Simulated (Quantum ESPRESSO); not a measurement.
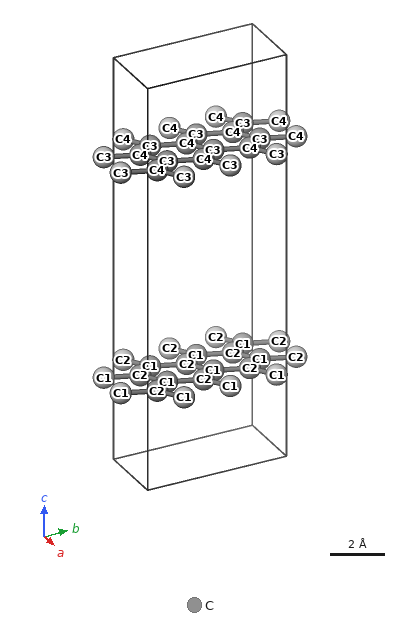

Fig. 1: The input geometry (ball-and-stick view of the 2 × 3 repeat of the cell, with the vacuum cut short, seen slightly off an axis; neighbours outside the cell are drawn fainter; atoms are numbered from 1 in the order of the input).

## Geometry relaxation, with input and output: C

The run: geometry relaxation of C (slab, 4 atoms in the cell). Method and program: Kohn-Sham DFT of a periodic cell, PBE with D3, GBRV 1.5 PBE, no spin polarisation (Quantum ESPRESSO 7.5).

The structure derives from a Materials Project entry.

## The input
```
&CONTROL
  calculation = 'relax'
  prefix = 'pwscf'
  outdir = './tmp'
  pseudo_dir = './pseudo'
  tprnfor = .true.
  disk_io = 'low'
  nstep = 30
  forc_conv_thr = 0.001
  etot_conv_thr = 0.0001
  max_seconds = 1289
/
&SYSTEM
  ibrav = 0
  nat = 4
  ntyp = 2
  ecutwfc = 45
  ecutrho = 270
  nbnd = 14
  occupations = 'smearing'
  smearing = 'fd'
  degauss = 0.00367493
  vdw_corr = 'grimme-d3'
  dftd3_version = 3
/
&ELECTRONS
  conv_thr = 8d-08
  electron_maxstep = 150
  mixing_beta = 0.3
  mixing_mode = 'local-TF'
/
&IONS
  upscale = 10
  ion_dynamics = 'bfgs'
/
ATOMIC_SPECIES
C     12.0110 c_pbe_v1.2.uspp.F.UPF
C9    12.0110 c_pbe_v1.2.uspp.F.UPF
CELL_PARAMETERS angstrom
   2.4561701622    0.0000000000    0.0000000000
  -1.2280850811    2.1271057565    0.0000000000
   0.0000000000    0.0000000000   23.5238033600
ATOMIC_POSITIONS crystal
C9     0.3333333300    0.6666666600    0.3188259945  0 0 0
C9     0.6666666700    0.3333333400    0.3188259945  0 0 0
C      0.3333333300    0.6666666600    0.6811740055
C      0.6666666700    0.3333333400    0.6811740055
K_POINTS automatic
12 12 1 0 0 0
```

## File pp_density.in
```
&INPUTPP
  prefix = 'pwscf'
  outdir = './tmp'
  filplot = 'density.dat'
  plot_num = 0
/
&PLOT
  nfile = 1
  filepp(1) = 'density.dat'
  iflag = 3
  output_format = 6
  fileout = 'density.cube'
/
```

## File pp_potential.in
```
&INPUTPP
  prefix = 'pwscf'
  outdir = './tmp'
  filplot = 'potential.dat'
  plot_num = 11
/
&PLOT
  nfile = 1
  filepp(1) = 'potential.dat'
  iflag = 3
  output_format = 6
  fileout = 'potential.cube'
/
```

Launched with:
```bash
OMP_NUM_THREADS=1 mpirun -n 2 pw.x -nk 2 -in pw.in > pw.out
OMP_NUM_THREADS=1 mpirun -n 1 pp.x -in pp_density.in > pp_density.out
OMP_NUM_THREADS=1 mpirun -n 1 pp.x -in pp_potential.in > pp_potential.out
```

## Log
```
This program is part of the open-source Quantum ESPRESSO suite
     for quantum simulation of materials; please cite
         "P. Giannozzi et al., J. Phys.:Condens. Matter 21 395502 (2009);
         "P. Giannozzi et al., J. Phys.:Condens. Matter 29 465901 (2017);
         "P. Giannozzi et al., J. Chem. Phys. 152 154105 (2020);
          URL
     in publications or presentations arising from this work. More details at

     Message from routine setup:
     using ibrav=0 with symmetry is DISCOURAGED, use correct ibrav instead

     K-points division:     npool     =       2
     Subspace diagonalization in iterative solution of the eigenvalue problem:
     a serial algorithm will be used

     G-vector sticks info
     --------------------
     sticks:   dense  smooth     PW     G-vecs:    dense   smooth      PW
     Sum         397     265     85                61841    33717    6239

     Using Slab Decomposition

     bravais-lattice index     =            0
     lattice parameter (alat)  =       4.6415  a.u.
     unit-cell volume          =     829.3764 (a.u.)^3
     number of atoms/cell      =            4
     number of atomic types    =            2
     number of electrons       =        16.00
     number of Kohn-Sham states=           14
     kinetic-energy cutoff     =      45.0000  Ry
     charge density cutoff     =     270.0000  Ry
     scf convergence threshold =      8.0E-08
     mixing beta               =       0.3000
     number of iterations used =            8  local-TF  mixing
     energy convergence thresh.=      1.0E-04
     force convergence thresh. =      1.0E-03
     Exchange-correlation= SLA  PW   PBE  PBE
                           (   1   4   3   4   0   0   0)
     nstep                     =           30

     celldm(1)=   4.641489  celldm(2)=   0.000000  celldm(3)=   0.000000
     celldm(4)=   0.000000  celldm(5)=   0.000000  celldm(6)=   0.000000

     crystal axes: (cart. coord. in units of alat)
               a(1) = (   1.000000   0.000000   0.000000 )
               a(2) = (  -0.500000   0.866025   0.000000 )
               a(3) = (   0.000000   0.000000   9.577432 )

     reciprocal axes: (cart. coord. in units 2 pi/alat)
               b(1) = (  1.000000  0.577350 -0.000000 )
               b(2) = (  0.000000  1.154701  0.000000 )
               b(3) = (  0.000000 -0.000000  0.104412 )

     PseudoPot. # 1 for C  read from file:
     c_pbe_v1.2.uspp.F.UPF
     Pseudo is Ultrasoft + core correction, Zval =  4.0
     Generated by new atomic code, or converted to UPF format
     Using radial grid of  721 points,  4 beta functions with:
                l(1) =   0
                l(2) =   0
                l(3) =   1
                l(4) =   1
     Q(r) pseudized with  8 coefficients,  rinner =    1.100   1.100   1.100

     PseudoPot. # 2 for C  read from file:
     c_pbe_v1.2.uspp.F.UPF
     Pseudo is Ultrasoft + core correction, Zval =  4.0
     Generated by new atomic code, or converted to UPF format
     Using radial grid of  721 points,  4 beta functions with:
                l(1) =   0
                l(2) =   0
                l(3) =   1
                l(4) =   1
     Q(r) pseudized with  8 coefficients,  rinner =    1.100   1.100   1.100

     atomic species   valence    mass     pseudopotential
     C                 4.00    12.01100     C ( 1.00)
     C9                4.00    12.01100     C ( 1.00)

     12 Sym. Ops. (no inversion) found

   Cartesian axes

     site n.     atom                  positions (alat units)
         1        C9     tau(   1) = (   0.0000000   0.5773503   3.0535344  )
         2        C9     tau(   2) = (   0.5000000   0.2886751   3.0535344  )
         3        C      tau(   3) = (   0.0000000   0.5773503   6.5238979  )
         4        C      tau(   4) = (   0.5000000   0.2886751   6.5238979  )

     --------------------------------------------
     DFT-D3 Dispersion Correction (3-body terms):
     --------------------------------------------
       Reference C6 values for interpolation:

         atom   Coordination number   C6
         C          0.000            98.23
         C          0.987            86.49
         C          1.998            58.72
         C          2.999            51.56
         C          3.984            36.41
         C9         0.000            98.23
         C9         0.987            86.49
         C9         1.998            58.72
         C9         2.999            51.56
         C9         3.984            36.41

       Values used:

         atom   Coordination number  R0_AB[au]  C6      C8
         C9         3.322            2.750     48.12   1391.73
         C9         3.322            2.750     48.12   1391.73
         C          3.322            2.750     48.12   1391.73
         C          3.322            2.750     48.12   1391.73

         Molecular C6 ( Ry / a.u.^6 ) =       769.93

     number of k points=    19  Fermi-Dirac smearing, width (Ry)=  0.0037
                       cart. coord. in units 2pi/alat
        k(    1) = (   0.0000000   0.0000000   0.0000000), wk =   0.0138889
        k(    2) = (   0.0000000   0.0962250   0.0000000), wk =   0.0833333
        k(    3) = (   0.0000000   0.1924501   0.0000000), wk =   0.0833333
        k(    4) = (   0.0000000   0.2886751   0.0000000), wk =   0.0833333
        k(    5) = (   0.0000000   0.3849002   0.0000000), wk =   0.0833333
        k(    6) = (   0.0000000   0.4811252   0.0000000), wk =   0.0833333
        k(    7) = (   0.0000000  -0.5773503   0.0000000), wk =   0.0416667
        k(    8) = (   0.0833333   0.1443376   0.0000000), wk =   0.0833333
        k(    9) = (   0.0833333   0.2405626   0.0000000), wk =   0.1666667
        k(   10) = (   0.0833333   0.3367877   0.0000000), wk =   0.1666667
        k(   11) = (   0.0833333   0.4330127   0.0000000), wk =   0.1666667
        k(   12) = (   0.0833333   0.5292377   0.0000000), wk =   0.1666667
        k(   13) = (   0.1666667   0.2886751   0.0000000), wk =   0.0833333
        k(   14) = (   0.1666667   0.3849002   0.0000000), wk =   0.1666667
        k(   15) = (   0.1666667   0.4811252   0.0000000), wk =   0.1666667
        k(   16) = (   0.1666667   0.5773503   0.0000000), wk =   0.0833333
        k(   17) = (   0.2500000   0.4330127   0.0000000), wk =   0.0833333
        k(   18) = (   0.2500000   0.5292377   0.0000000), wk =   0.1666667
        k(   19) = (   0.3333333   0.5773503   0.0000000), wk =   0.0277778

     Dense  grid:    61841 G-vectors     FFT dimensions: (  25,  25, 240)

     Smooth grid:    33717 G-vectors     FFT dimensions: (  20,  20, 192)

     Initial potential from superposition of free atoms

     starting charge      15.9998, renormalised to      16.0000

     negative rho (up, down):  2.717E-05 0.000E+00
     Starting wfcs are   16 randomized atomic wfcs

     Self-consistent Calculation

     iteration #  1     ecut=    45.00 Ry     beta= 0.30
     Davidson diagonalization with overlap
     ethr =  1.00E-02,  avg # of iterations =  4.6

     total energy              =     -46.09413877 Ry
     estimated scf accuracy    <       0.39744893 Ry

     iteration #  2     ecut=    45.00 Ry     beta= 0.30
     Davidson diagonalization with overlap
     ethr =  2.48E-03,  avg # of iterations =  1.2

     total energy              =     -45.94108757 Ry
     estimated scf accuracy    <       0.27148615 Ry

     iteration #  3     ecut=    45.00 Ry     beta= 0.30
     Davidson diagonalization with overlap
     ethr =  1.70E-03,  avg # of iterations =  4.9

     total energy              =     -45.98370340 Ry
     estimated scf accuracy    <       0.02274247 Ry

     iteration #  4     ecut=    45.00 Ry     beta= 0.30
     Davidson diagonalization with overlap
     ethr =  1.42E-04,  avg # of iterations =  5.5

     total energy              =     -45.97193573 Ry
     estimated scf accuracy    <       0.02977101 Ry

     iteration #  5     ecut=    45.00 Ry     beta= 0.30
     Davidson diagonalization with overlap
     ethr =  1.42E-04,  avg # of iterations =  6.8

     total energy              =     -45.97207396 Ry
     estimated scf accuracy    <       0.00635438 Ry

     iteration #  6     ecut=    45.00 Ry     beta= 0.30
     Davidson diagonalization with overlap
     ethr =  3.97E-05,  avg # of iterations =  4.6

     negative rho (up, down):  6.623E-03 0.000E+00

     total energy              =     -45.97216409 Ry
     estimated scf accuracy    <       0.00426471 Ry

     iteration #  7     ecut=    45.00 Ry     beta= 0.30
     Davidson diagonalization with overlap
     ethr =  2.67E-05,  avg # of iterations =  3.4

     negative rho (up, down):  9.619E-03 0.000E+00

     total energy              =     -45.97265261 Ry
     estimated scf accuracy    <       0.00104375 Ry

     iteration #  8     ecut=    45.00 Ry     beta= 0.30
     Davidson diagonalization with overlap
     ethr =  6.52E-06,  avg # of iterations =  7.1

     negative rho (up, down):  7.836E-03 0.000E+00

     total energy              =     -45.97256400 Ry
     estimated scf accuracy    <       0.00069620 Ry

     iteration #  9     ecut=    45.00 Ry     beta= 0.30
     Davidson diagonalization with overlap
     ethr =  4.35E-06,  avg # of iterations =  2.9

     negative rho (up, down):  2.194E-03 0.000E+00

     total energy              =     -45.97218066 Ry
     estimated scf accuracy    <       0.00044421 Ry

     iteration # 10     ecut=    45.00 Ry     beta= 0.30
     Davidson diagonalization with overlap
     c_bands:  1 eigenvalues not converged
     ethr =  2.78E-06,  avg # of iterations =  8.6

     negative rho (up, down):  2.104E-03 0.000E+00

     total energy              =     -45.97234908 Ry
     estimated scf accuracy    <       0.00028109 Ry

     iteration # 11     ecut=    45.00 Ry     beta= 0.30
     Davidson diagonalization with overlap
     ethr =  1.76E-06,  avg # of iterations =  4.4

     negative rho (up, down):  1.080E-03 0.000E+00

     total energy              =     -45.97232053 Ry
     estimated scf accuracy    <       0.00018861 Ry

     iteration # 12     ecut=    45.00 Ry     beta= 0.30
     Davidson diagonalization with overlap
     ethr =  1.18E-06,  avg # of iterations =  5.5

     negative rho (up, down):  3.084E-04 0.000E+00

     total energy              =     -45.97233652 Ry
     estimated scf accuracy    <       0.00001659 Ry

     iteration # 13     ecut=    45.00 Ry     beta= 0.30
     Davidson diagonalization with overlap
     ethr =  1.04E-07,  avg # of iterations =  5.9

     negative rho (up, down):  1.860E-04 0.000E+00

     total energy              =     -45.97232997 Ry
     estimated scf accuracy    <       0.00001580 Ry

     iteration # 14     ecut=    45.00 Ry     beta= 0.30
     Davidson diagonalization with overlap
     ethr =  9.88E-08,  avg # of iterations =  4.8

     negative rho (up, down):  1.478E-04 0.000E+00

     End of self-consistent calculation

          k = 0.0000 0.0000 0.0000 (  4139 PWs)   bands (ev):

   -20.5804 -20.5803  -8.6813  -8.6812  -4.0272  -4.0272  -4.0271  -4.0271
     2.0612   2.3978   2.7710   3.6185   3.6592   5.0981

          k = 0.0000 0.0962 0.0000 (  4157 PWs)   bands (ev):

   -20.4154 -20.4154  -8.4837  -8.4835  -4.6799  -4.6799  -4.3699  -4.3699
     2.2864   2.6216   2.9992   3.8420   3.8861   5.3225

          k = 0.0000 0.1925 0.0000 (  4191 PWs)   bands (ev):

   -19.9223 -19.9223  -7.8960  -7.8958  -6.3243  -6.3243  -5.1717  -5.1717
     2.9619   3.2928   3.6829   4.5111   4.5658   5.9929

          k = 0.0000 0.2887 0.0000 (  4197 PWs)   bands (ev):

   -19.1069 -19.1069  -8.4328  -8.4328  -6.9374  -6.9373  -6.0609  -6.0609
     4.0858   4.4086   4.8121   5.5923   5.6817   6.3522

          k = 0.0000 0.3849 0.0000 (  4210 PWs)   bands (ev):

   -17.9810 -17.9810 -10.6481 -10.6481  -6.8017  -6.8016  -5.6584  -5.6583
     3.9650   3.9670   5.6510   5.9571   6.4294   6.8439

          k = 0.0000 0.4811 0.0000 (  4226 PWs)   bands (ev):

   -16.5748 -16.5748 -12.7620 -12.7620  -7.2791  -7.2790  -4.2228  -4.2227
     1.8086   1.8089   6.5994   6.6003   7.6811   7.9791

          k = 0.0000-0.5774 0.0000 (  4248 PWs)   bands (ev):

   -15.2891 -15.2891 -14.2916 -14.2915  -7.4429  -7.4429  -3.3696  -3.3696
     0.6988   0.6991   6.5243   6.5243  10.0220  10.1576

          k = 0.0833 0.1443 0.0000 (  4185 PWs)   bands (ev):

   -20.0864 -20.0864  -8.0909  -8.0907  -5.7167  -5.7167  -5.0555  -5.0555
     2.7369   3.0694   3.4552   4.2887   4.3396   5.7705

          k = 0.0833 0.2406 0.0000 (  4210 PWs)   bands (ev):

   -19.4322 -19.4321  -7.4336  -7.4336  -7.3166  -7.3164  -6.0638  -6.0638
     3.6374   3.9641   4.3647   5.1772   5.2444   6.6559

          k = 0.0833 0.3368 0.0000 (  4204 PWs)   bands (ev):

   -18.4614 -18.4614  -9.5178  -9.5177  -6.9578  -6.9577  -6.1913  -6.1912
     4.9596   4.9911   5.0094   5.3052   5.7514   6.5248

          k = 0.0833 0.4330 0.0000 (  4230 PWs)   bands (ev):

   -17.1926 -17.1925 -11.6534 -11.6534  -7.5977  -7.5977  -4.7997  -4.7996
     2.7666   2.7670   6.7610   7.0444   7.4441   7.5437

          k = 0.0833 0.5292 0.0000 (  4247 PWs)   bands (ev):

   -15.6988 -15.6988 -13.6116 -13.6116  -7.9287  -7.9287  -3.4778  -3.4778
     0.9793   0.9795   7.2642   7.2643   8.9946   9.2762

          k = 0.1667 0.2887 0.0000 (  4211 PWs)   bands (ev):

   -18.6226 -18.6226  -8.7657  -8.7657  -7.4400  -7.4399  -6.3716  -6.3715
     4.7615   5.0807   5.4535   5.4536   5.4968   6.2806

          k = 0.1667 0.3849 0.0000 (  4236 PWs)   bands (ev):

   -17.5076 -17.5076 -10.5029 -10.5029  -8.5030  -8.5030  -5.1079  -5.1077
     3.4856   3.4858   6.3270   6.6334   7.0665   7.7918

          k = 0.1667 0.4811 0.0000 (  4250 PWs)   bands (ev):

   -16.1215 -16.1215 -12.4285 -12.4285  -9.0807  -9.0806  -3.6682  -3.6681
     1.5537   1.5539   8.3126   8.5892   9.0159   9.1787

          k = 0.1667 0.5774 0.0000 (  4267 PWs)   bands (ev):

   -14.8668 -14.8668 -13.8854 -13.8853  -9.2661  -9.2660  -2.7665  -2.7665
     0.4741   0.4743   9.0794   9.0795  10.5618  10.6046

          k = 0.2500 0.4330 0.0000 (  4273 PWs)   bands (ev):

   -16.2709 -16.2709 -11.5360 -11.5360 -10.0034 -10.0033  -3.7533  -3.7533
     1.8566   1.8566   8.0951   8.3799   8.7424   9.2873

          k = 0.2500 0.5292 0.0000 (  4285 PWs)   bands (ev):

   -14.8354 -14.8354 -12.9714 -12.9714 -10.7136 -10.7136  -2.3547  -2.3547
     0.3220   0.3220   9.8722   9.9554  10.2541  10.4987

          k = 0.3333 0.5774 0.0000 (  4305 PWs)   bands (ev):

   -13.6059 -13.6059 -13.6059 -13.6059 -11.6313 -11.6313  -0.9867  -0.9867
    -0.9867  -0.9867   9.6506   9.6682  11.9313  11.9315

     the Fermi energy is    -0.9867 ev

!    total energy              =     -45.97233287 Ry
     estimated scf accuracy    <       0.00000006 Ry
     smearing contrib. (-TS)   =      -0.00028303 Ry
     internal energy E=F+TS    =     -45.97204984 Ry

     The total energy is F=E-TS. E is the sum of the following terms:
     one-electron contribution =    -302.51895345 Ry
     hartree contribution      =     154.49115586 Ry
     xc contribution           =     -14.56723570 Ry
     ewald contribution        =     116.63349806 Ry
     DFT-D3 Dispersion         =      -0.01051461 Ry

     convergence has been achieved in  14 iterations

     negative rho (up, down):  1.478E-04 0.000E+00

     Forces acting on atoms (cartesian axes, Ry/au):

     atom    1 type  2   force =     0.00000000   -0.00000000    0.00007272
     atom    2 type  2   force =     0.00000000    0.00000000    0.00007272
     atom    3 type  1   force =     0.00000000   -0.00000000   -0.00007272
     atom    4 type  1   force =    -0.00000000    0.00000000   -0.00007272

     Total force =     0.000103     Total SCF correction =     0.000229
     SCF correction compared to forces is large: reduce conv_thr to get better values

     BFGS Geometry Optimization
     Energy error            =      1.1E-08 Ry
     Gradient error          =      7.3E-05 Ry/Bohr

     bfgs converged in   1 scf cycles and   0 bfgs steps
     (criteria: energy <  1.0E-04 Ry, force <  1.0E-03 Ry/Bohr)

     End of BFGS Geometry Optimization

     Final energy             =     -45.9723328654 Ry
Begin final coordinates

ATOMIC_POSITIONS (crystal)
C9               0.3333333300        0.6666666600        0.3188259945    0   0   0
C9               0.6666666700        0.3333333400        0.3188259945    0   0   0
C                0.3333333300        0.6666666600        0.6811740055
C                0.6666666700        0.3333333400        0.6811740055
End final coordinates

=------------------------------------------------------------------------------=
   JOB DONE.
=------------------------------------------------------------------------------=
```

## File pp_density.out
```
This program is part of the open-source Quantum ESPRESSO suite
     for quantum simulation of materials; please cite
         "P. Giannozzi et al., J. Phys.:Condens. Matter 21 395502 (2009);
         "P. Giannozzi et al., J. Phys.:Condens. Matter 29 465901 (2017);
         "P. Giannozzi et al., J. Chem. Phys. 152 154105 (2020);
          URL
     in publications or presentations arising from this work. More details at

     ./tmp/pwscf.save/

     IMPORTANT: XC functional enforced from input :
     Exchange-correlation= PBE
                           (   1   4   3   4   0   0   0)
     Any further DFT definition will be discarded
     Please, verify this is what you really want

     G-vector sticks info
     --------------------
     sticks:   dense  smooth     PW     G-vecs:    dense   smooth      PW
     Sum         397     265     85                61841    33717    6239

     Using Slab Decomposition

     negative rho (up, down):  1.478E-04 0.000E+00

     Calling punch_plot, plot_num =   0
     Writing data to file  density.dat
     Reading data from file  density.dat

     Writing data to be plotted to file density.cube
     Plot Type: 3D                     Output format: Gaussian cube

=------------------------------------------------------------------------------=
   JOB DONE.
=------------------------------------------------------------------------------=
```

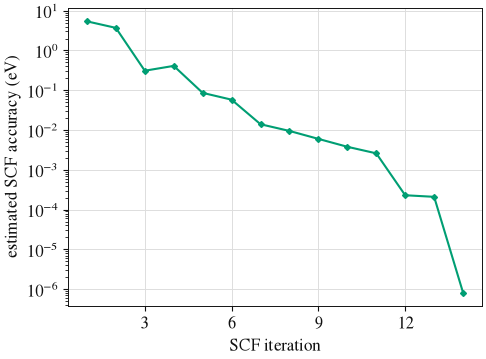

Fig. 2: Convergence of the self-consistent field: estimated SCF accuracy against the iteration. The field takes 14 iterations in all.

## Key numbers

| quantity | value |
| --- | --- |
| outcome | converged |
| electrons treated | 16 |
| free energy | −625.4855 eV |
| work function, top face | 4.22 eV |
| work function, bottom face | 4.22 eV |
| Fermi energy | −0.987 eV |
| gap on the k-point mesh | none (metallic) |
| final volume | 122.90 Å³ |
| work function (upper face) | 4.22 eV |
| largest force (length of the vector) | 0.002 eV/Å |
| hardware | 2 threads of Arm Neoverse V2, 24 GiB of memory available, shared host |
| wall time | 13 s (CPU time 24 s) |
| peak memory | 0.22 GiB |

## Remarks

Notes on the run: SCF correction compared to forces is large; negative rho.
